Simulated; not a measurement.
# Resistivity of Cd from phonon scattering

Cadmium (Cd), hexagonal, space group P6₃/mmc (No. 194); a = 2.998 Å and c = 5.934 Å. Computed with PBE: phonons by linear response on 7 × 7 × 3 wavevectors and couplings interpolated to a 42 × 42 × 16 mesh, at the computed lattice constants.

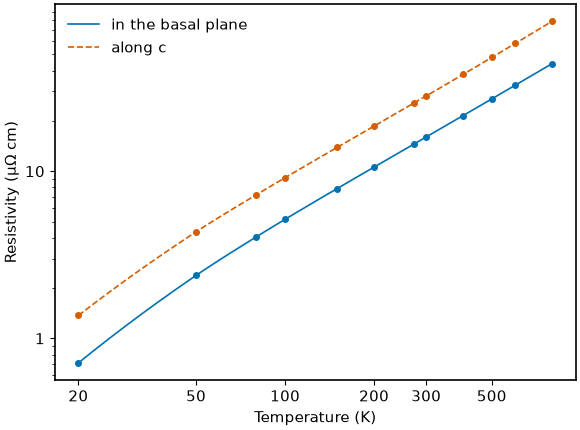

At 300 K scattering by phonons gives 16.0 μΩ cm in the basal plane and 28.2 μΩ cm along c. Above room temperature the resistivity in the basal plane rises as T to the power 1.03, in proportion to T, as the number of phonons does. Between the two finest meshes of electron states the mean over directions at 300 K still changes by 4 %. Impurities, defects and surfaces, which add to the resistivity of a real sample, are left out.

Cost of the run (DFPT phonons and electron-phonon coupling, PBE, Cd, 2 atoms, k-mesh 21×21×9, cutoff 420 eV, q-mesh 7×7×3, dense mesh 42×42×16): 4.1 min of wall time on 1 × NVIDIA GB200 (shared by up to 2 runs) with 16 threads of Arm Neoverse V2, shared host.
